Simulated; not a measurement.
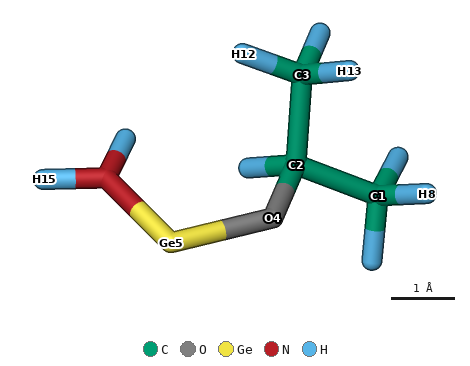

Figure 1. The structure as given in the input (stick view, seen at a tilt; atoms are numbered from 1 in the order of the input). Sticks mark near contacts.

**Run report: C$_{3}$H$_{9}$GeNO, molecular dynamics (part 1 of 2)**

The run: molecular dynamics of C$_{3}$H$_{9}$GeNO. Method and program: RKS revPBE/def2-SVP.

The geometry comes from this level: PBE0-D4/def2-TZVP. Figures and captions count atoms from 1; the log counts them from 0 in places.

**Input file**
```yaml
crystal:
  periodic: [false, false, false]
  atoms:
    - {symbol: C, position_ang: [-0.613394, -0.957180, 1.638116]}
    - {symbol: C, position_ang: [-0.149670, -0.234987, 0.389096]}
    - {symbol: C, position_ang: [0.523915, -1.176266, -0.593341]}
    - {symbol: O, position_ang: [0.746443, 0.783958, 0.781745]}
    - {symbol: Ge, position_ang: [1.112630, 2.340385, -0.022010]}
    - {symbol: N, position_ang: [0.040642, 2.215225, -1.499581]}
    - {symbol: H, position_ang: [-1.329331, -1.744791, 1.389777]}
    - {symbol: H, position_ang: [0.241294, -1.410367, 2.146199]}
    - {symbol: H, position_ang: [-1.089690, -0.258410, 2.327947]}
    - {symbol: H, position_ang: [-1.033744, 0.211187, -0.092594]}
    - {symbol: H, position_ang: [-0.159289, -1.970736, -0.904638]}
    - {symbol: H, position_ang: [0.857441, -0.640270, -1.484771]}
    - {symbol: H, position_ang: [1.398270, -1.635517, -0.125469]}
    - {symbol: H, position_ang: [-0.563930, 1.451963, -1.760910]}
    - {symbol: H, position_ang: [-0.003488, 2.975006, -2.160164]}
basis:
  gaussian: {orbitals: def2-SVP}
hamiltonian: {xc: {name: revPBE}}
md: {timestep: 0.5 fs, n_steps: 50, ensemble: nvt_langevin, temperature: 300, initial_velocities: maxwell_boltzmann, friction: 0.01, seed: 962}
```

Run on 4 threads of Arm Neoverse V2, 23 GiB of memory available, shared host.

Launched with:
```bash
dft run in.yaml --threads 4 --pin off --events-out ev --progress --plain --max-ram 11315MiB
```

**Log**
```
Functional definition: revPBE
  name "revPBE"
  cite "Zhang & Yang, Phys. Rev. Lett. 80, 890 (1998) doi:10.1103/PhysRevLett.80.890"
  cite "Perdew, Burke & Ernzerhof, Phys. Rev. Lett. 77, 3865 (1996) doi:10.1103/PhysRevLett.77.3865"
  parameter kappa = 1.245
  parameter beta = 0.06672455060314922
  exchange = pbe_x(kappa = kappa, mu = beta*pi^2/3)
  correlation = pbe_c(beta = beta)
1662 factors; their error is unknown
mean field evaluation 1: about -63275.7575 eV, gradient 9.5e1 eV
mean field evaluation 2: about -63205.8148 eV, gradient 1.8e2 eV
mean field evaluation 4: about -63295.0307 eV, gradient 1.6e1 eV
mean field evaluation 8: about -63295.5831 eV, gradient 2.8e-1 eV
mean field evaluation 16: about -63295.4912 eV, gradient 2.3e-3 eV
mean field -63295.49124208 eV, -2326.0663999216 hartree, gradient 4.9e-5 eV, S^2 0.000000; 0 other end points of the search recorded, 0 dependent functions left out
the calculation of the forces begins
reference -63295.49128947 eV, -2326.0664016630 hartree; 37, 37 occupied and 110, 110 virtual orbitals, 1662 factors
md step     0: t =     0.00 fs  T =   280.0 K  F+E_penalty+E_count = -63295.49124208 eV  E_kin = 0.542892 eV  (30 SCF iters)
these checks for a lower state are left out or cut short: starts, cluster_reference, orbital_swaps, neighbouring_geometries, increment
1662 factors; their error is unknown
mean field -63295.47689822 eV, -2326.0658727943 hartree, gradient 8.2e-6 eV, S^2 0.000000; 0 other end points of the search recorded, 0 dependent functions left out
the calculation of the forces begins
reference -63295.47694554 eV, -2326.0658745334 hartree; 37, 37 occupied and 110, 110 virtual orbitals, 1662 factors
md step     1: t =     0.50 fs  T =   258.6 K  F+E_penalty+E_count = -63295.47689822 eV  E_kin = 0.501437 eV  (33 SCF iters)
[... from here on the SCF iterations and repeated set-up lines of each step are left out, up to the last step ...]
md step     2: t =     1.00 fs  T =   247.9 K  F+E_penalty+E_count = -63295.45771518 eV  E_kin = 0.480680 eV  (33 SCF iters)
md step     3: t =     1.50 fs  T =   238.7 K  F+E_penalty+E_count = -63295.44170514 eV  E_kin = 0.462729 eV  (33 SCF iters)
md step     4: t =     2.00 fs  T =   238.3 K  F+E_penalty+E_count = -63295.43437991 eV  E_kin = 0.461951 eV  (33 SCF iters)
md step     5: t =     2.50 fs  T =   250.2 K  F+E_penalty+E_count = -63295.43460247 eV  E_kin = 0.485105 eV  (33 SCF iters)
md step     6: t =     3.00 fs  T =   238.3 K  F+E_penalty+E_count = -63295.43361508 eV  E_kin = 0.462048 eV  (33 SCF iters)
md step     7: t =     3.50 fs  T =   228.5 K  F+E_penalty+E_count = -63295.42612053 eV  E_kin = 0.442961 eV  (33 SCF iters)
md step     8: t =     4.00 fs  T =   204.6 K  F+E_penalty+E_count = -63295.40990052 eV  E_kin = 0.396755 eV  (33 SCF iters)
md step     9: t =     4.50 fs  T =   184.6 K  F+E_penalty+E_count = -63295.38789108 eV  E_kin = 0.357889 eV  (34 SCF iters)
md step    10: t =     5.00 fs  T =   171.0 K  F+E_penalty+E_count = -63295.36661997 eV  E_kin = 0.331481 eV  (33 SCF iters)
md step    11: t =     5.50 fs  T =   173.1 K  F+E_penalty+E_count = -63295.35087257 eV  E_kin = 0.335669 eV  (33 SCF iters)
md step    12: t =     6.00 fs  T =   157.4 K  F+E_penalty+E_count = -63295.34241449 eV  E_kin = 0.305239 eV  (33 SCF iters)
md step    13: t =     6.50 fs  T =   167.2 K  F+E_penalty+E_count = -63295.34210207 eV  E_kin = 0.324258 eV  (33 SCF iters)
md step    14: t =     7.00 fs  T =   178.0 K  F+E_penalty+E_count = -63295.34741032 eV  E_kin = 0.345172 eV  (33 SCF iters)
md step    15: t =     7.50 fs  T =   179.8 K  F+E_penalty+E_count = -63295.35490912 eV  E_kin = 0.348633 eV  (33 SCF iters)
md step    16: t =     8.00 fs  T =   192.2 K  F+E_penalty+E_count = -63295.36411225 eV  E_kin = 0.372739 eV  (33 SCF iters)
md step    17: t =     8.50 fs  T =   192.7 K  F+E_penalty+E_count = -63295.37428780 eV  E_kin = 0.373605 eV  (33 SCF iters)
md step    18: t =     9.00 fs  T =   200.5 K  F+E_penalty+E_count = -63295.38449962 eV  E_kin = 0.388724 eV  (32 SCF iters)
md step    19: t =     9.50 fs  T =   207.2 K  F+E_penalty+E_count = -63295.39316955 eV  E_kin = 0.401691 eV  (32 SCF iters)
md step    20: t =    10.00 fs  T =   210.8 K  F+E_penalty+E_count = -63295.40119627 eV  E_kin = 0.408728 eV  (33 SCF iters)
md step    21: t =    10.50 fs  T =   225.5 K  F+E_penalty+E_count = -63295.40752060 eV  E_kin = 0.437239 eV  (34 SCF iters)
md step    22: t =    11.00 fs  T =   217.0 K  F+E_penalty+E_count = -63295.41004805 eV  E_kin = 0.420711 eV  (33 SCF iters)
md step    23: t =    11.50 fs  T =   207.0 K  F+E_penalty+E_count = -63295.40816234 eV  E_kin = 0.401355 eV  (33 SCF iters)
md step    24: t =    12.00 fs  T =   198.0 K  F+E_penalty+E_count = -63295.40252243 eV  E_kin = 0.383951 eV  (33 SCF iters)
md step    25: t =    12.50 fs  T =   202.2 K  F+E_penalty+E_count = -63295.39704161 eV  E_kin = 0.392092 eV  (34 SCF iters)
md step    26: t =    13.00 fs  T =   192.7 K  F+E_penalty+E_count = -63295.39289910 eV  E_kin = 0.373706 eV  (33 SCF iters)
md step    27: t =    13.50 fs  T =   188.4 K  F+E_penalty+E_count = -63295.39027666 eV  E_kin = 0.365205 eV  (33 SCF iters)
md step    28: t =    14.00 fs  T =   203.4 K  F+E_penalty+E_count = -63295.38869874 eV  E_kin = 0.394450 eV  (33 SCF iters)
md step    29: t =    14.50 fs  T =   203.8 K  F+E_penalty+E_count = -63295.38739186 eV  E_kin = 0.395077 eV  (33 SCF iters)
md step    30: t =    15.00 fs  T =   213.7 K  F+E_penalty+E_count = -63295.38442235 eV  E_kin = 0.414352 eV  (33 SCF iters)
md step    31: t =    15.50 fs  T =   213.1 K  F+E_penalty+E_count = -63295.37826460 eV  E_kin = 0.413209 eV  (34 SCF iters)
md step    32: t =    16.00 fs  T =   214.7 K  F+E_penalty+E_count = -63295.36738188 eV  E_kin = 0.416251 eV  (33 SCF iters)
md step    33: t =    16.50 fs  T =   216.6 K  F+E_penalty+E_count = -63295.35272485 eV  E_kin = 0.419895 eV  (34 SCF iters)
md step    34: t =    17.00 fs  T =   214.8 K  F+E_penalty+E_count = -63295.33571613 eV  E_kin = 0.416448 eV  (33 SCF iters)
md step    35: t =    17.50 fs  T =   198.3 K  F+E_penalty+E_count = -63295.31776363 eV  E_kin = 0.384556 eV  (34 SCF iters)
md step    36: t =    18.00 fs  T =   194.3 K  F+E_penalty+E_count = -63295.30075207 eV  E_kin = 0.376814 eV  (34 SCF iters)
md step    37: t =    18.50 fs  T =   189.3 K  F+E_penalty+E_count = -63295.28555274 eV  E_kin = 0.367031 eV  (34 SCF iters)
md step    38: t =    19.00 fs  T =   185.9 K  F+E_penalty+E_count = -63295.27545738 eV  E_kin = 0.360534 eV  (32 SCF iters)
md step    39: t =    19.50 fs  T =   184.5 K  F+E_penalty+E_count = -63295.27165471 eV  E_kin = 0.357784 eV  (33 SCF iters)
md step    40: t =    20.00 fs  T =   186.8 K  F+E_penalty+E_count = -63295.27156513 eV  E_kin = 0.362130 eV  (34 SCF iters)
md step    41: t =    20.50 fs  T =   187.2 K  F+E_penalty+E_count = -63295.27295576 eV  E_kin = 0.362926 eV  (34 SCF iters)
md step    42: t =    21.00 fs  T =   188.4 K  F+E_penalty+E_count = -63295.27544446 eV  E_kin = 0.365229 eV  (34 SCF iters)
md step    43: t =    21.50 fs  T =   194.5 K  F+E_penalty+E_count = -63295.27767981 eV  E_kin = 0.377117 eV  (34 SCF iters)
md step    44: t =    22.00 fs  T =   201.5 K  F+E_penalty+E_count = -63295.27593677 eV  E_kin = 0.390597 eV  (33 SCF iters)
md step    45: t =    22.50 fs  T =   208.2 K  F+E_penalty+E_count = -63295.26673034 eV  E_kin = 0.403653 eV  (33 SCF iters)
md step    46: t =    23.00 fs  T =   210.1 K  F+E_penalty+E_count = -63295.24956501 eV  E_kin = 0.407379 eV  (33 SCF iters)
md step    47: t =    23.50 fs  T =   180.4 K  F+E_penalty+E_count = -63295.22657288 eV  E_kin = 0.349728 eV  (34 SCF iters)
md step    48: t =    24.00 fs  T =   168.6 K  F+E_penalty+E_count = -63295.20162731 eV  E_kin = 0.326881 eV  (34 SCF iters)
md step    49: t =    24.50 fs  T =   167.3 K  F+E_penalty+E_count = -63295.18116368 eV  E_kin = 0.324375 eV  (34 SCF iters)
these checks for a lower state are left out or cut short: starts, cluster_reference, orbital_swaps, neighbouring_geometries, increment
1662 factors; their error is unknown
mean field -63295.17105398 eV, -2326.0546332258 hartree, gradient 1.1e-5 eV, S^2 0.000000; 0 other end points of the search recorded, 0 dependent functions left out
the calculation of the forces begins
reference -63295.17110218 eV, -2326.0546349974 hartree; 37, 37 occupied and 110, 110 virtual orbitals, 1662 factors
1662 factors; their error is unknown
mean field evaluation 416: about -63276.1689 eV, gradient 9.2e1 eV
mean field -63295.17105398 eV, -2326.0546332258 hartree, gradient 2.1e-5 eV, S^2 0.000000; 1 other end points of the search recorded, 0 dependent functions left out
the calculation of the forces begins
reference -63295.17110218 eV, -2326.0546349974 hartree; 37, 37 occupied and 110, 110 virtual orbitals, 1662 factors
md step    50: t =    25.00 fs  T =   166.8 K  F+E_penalty+E_count = -63295.17105398 eV  E_kin = 0.323394 eV  (32 SCF iters)
```

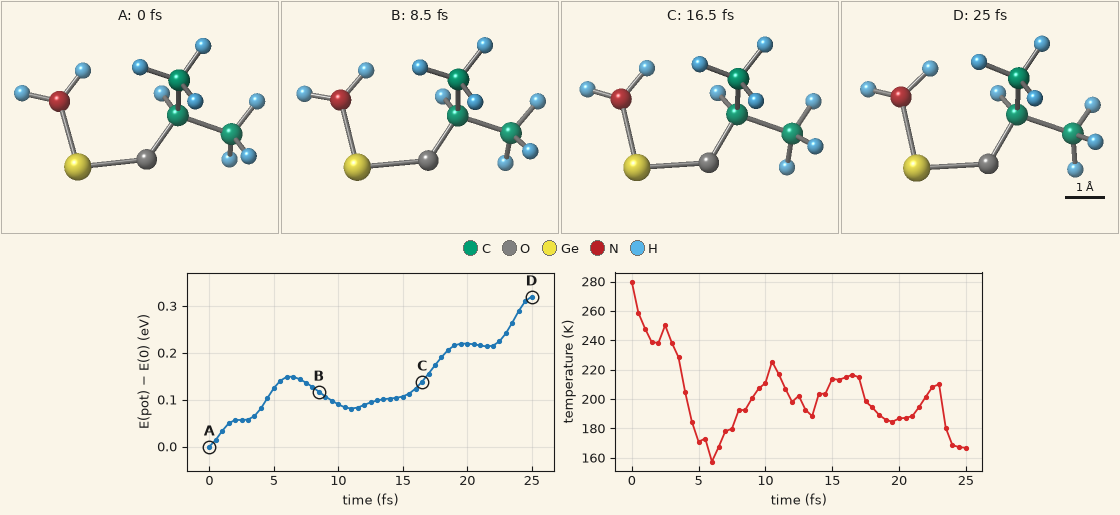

Figure 2. Frames of the molecular dynamics (ball-and-stick, seen at a tilt) above the curves, on which the letters mark them. The trajectory kept here has 51 frames over 25 fs. The temperature starts at 280 K, ranges from 157 to 280 K and averages 195 K over the second half. The potential energy ends 0.320 eV above its first value. After an unweighted best fit of the last frame on the first, the root-mean-square displacement is 0.21 Å, and H7 has moved furthest (0.44 Å).

```
Total energy: -63295.17110218 eV, -2326.0546349974 hartree
Atom 0 at    -0.598793    -1.014770     1.617305 Å, force     1.084438    -0.247650    -0.509136 eV/Å
Atom 1 at    -0.093782    -0.246959     0.346680 Å, force     1.431735    -0.107940     1.562893 eV/Å
Atom 2 at     0.714410    -1.203460    -0.610421 Å, force     0.536105     0.965270     0.056521 eV/Å
Atom 3 at     0.781342     0.827997     0.910143 Å, force    -0.654162    -0.536291    -1.364123 eV/Å
Atom 4 at     1.065566     2.415429    -0.005123 Å, force    -0.589164    -0.314940    -0.637507 eV/Å
Atom 5 at     0.067655     2.066087    -1.624184 Å, force     0.041305    -0.687797     0.849012 eV/Å
Atom 6 at    -1.521866    -1.540793     1.412772 Å, force    -0.667420    -0.785374    -0.326054 eV/Å
Atom 7 at     0.200723    -1.733903     1.949703 Å, force    -0.458725     0.170775    -0.199587 eV/Å
Atom 8 at    -0.819091    -0.411425     2.503162 Å, force     0.057141     0.797688     0.052187 eV/Å
Atom 9 at    -0.938670     0.198984    -0.222273 Å, force    -0.086853     0.038203     0.158000 eV/Å
Atom 10 at     0.050358    -2.003459    -0.949699 Å, force    -0.259407    -0.601304     0.016057 eV/Å
Atom 11 at     1.023495    -0.677590    -1.565633 Å, force    -0.040085    -0.152695     0.716773 eV/Å
Atom 12 at     1.650609    -1.642620    -0.124791 Å, force    -0.925227     0.429689    -0.303092 eV/Å
Atom 13 at    -0.440736     1.153055    -1.781600 Å, force     0.447382     1.291278    -0.029550 eV/Å
Atom 14 at    -0.319821     2.853249    -2.162061 Å, force     0.082938    -0.258910    -0.042394 eV/Å
Dipole moment:    -0.328385    -0.077842    -0.315021 e Å
```

**Trajectory as extended XYZ (Å, eV, eV/Å), 14 of the 51 frames kept, from step=0 to step=50**
```
15
Properties=species:S:1:pos:R:3:forces:R:3 step=0 time_fs=0.0 energy=-63295.49124 temperature=280.0
C    -0.6134   -0.9572    1.6381   -0.0686  -0.0155  -0.0149
C    -0.1497   -0.2350    0.3891    0.0392  -0.1261   0.0686
C     0.5239   -1.1763   -0.5933   -0.0444  -0.0136  -0.0514
O     0.7464    0.7840    0.7817    0.2297  -0.2290   0.5549
Ge    1.1126    2.3404   -0.0220    0.6398   0.9177   0.1722
N     0.0406    2.2152   -1.4996    0.0988  -0.0114   0.1230
H    -1.3293   -1.7448    1.3898   -0.3781  -0.4117  -0.0815
H     0.2413   -1.4104    2.1462    0.4181  -0.2350   0.2942
H    -1.0897   -0.2584    2.3279   -0.2519   0.3463   0.3850
H    -1.0337    0.2112   -0.0926   -0.4879   0.1988  -0.2643
H    -0.1593   -1.9707   -0.9046   -0.3201  -0.4300  -0.1927
H     0.8574   -0.6403   -1.4848    0.1722   0.2313  -0.4654
H     1.3983   -1.6355   -0.1255    0.4616  -0.2498   0.2041
H    -0.5639    1.4520   -1.7609   -0.4520  -0.5027  -0.2431
H    -0.0035    2.9750   -2.1602   -0.0566   0.5307  -0.4886
15
Properties=species:S:1:pos:R:3:forces:R:3 step=4 time_fs=2.0 energy=-63295.43438 temperature=238.3
C    -0.6100   -0.9622    1.6160    1.1282   0.0396   1.6746
C    -0.1398   -0.2346    0.3921   -0.2217  -0.2116  -0.4221
C     0.5353   -1.1769   -0.5979    0.9424   0.5697  -0.0065
O     0.7404    0.7788    0.7931    0.5049   0.2349   0.4970
Ge    1.1082    2.3467   -0.0206    0.4316   0.5968   0.1544
N     0.0421    2.1938   -1.5101    0.8249   0.8739   0.4493
H    -1.3363   -1.7284    1.4167   -0.8023  -0.8682  -0.3686
H     0.2686   -1.4401    2.1509   -0.5324   0.2609  -0.3072
H    -1.0606   -0.2452    2.3267   -0.0609   0.0622   0.1074
H    -1.0512    0.2053   -0.0541   -0.2975   0.1919  -0.4474
H    -0.1454   -1.9596   -0.8943   -0.5670  -0.8154  -0.3905
H     0.8996   -0.6373   -1.5019   -0.1233  -0.1074   0.0965
H     1.4237   -1.6313   -0.1021   -0.1073  -0.0216  -0.1252
H    -0.5574    1.4404   -1.7442   -0.9916  -1.0916  -0.4993
H    -0.0342    2.9897   -2.1309   -0.1279   0.2858  -0.4122
```

The run behind this (15 atoms in its input) took 87 s of wall time on 4 threads of Arm Neoverse V2. The machine was shared with other jobs. The program was a development build.
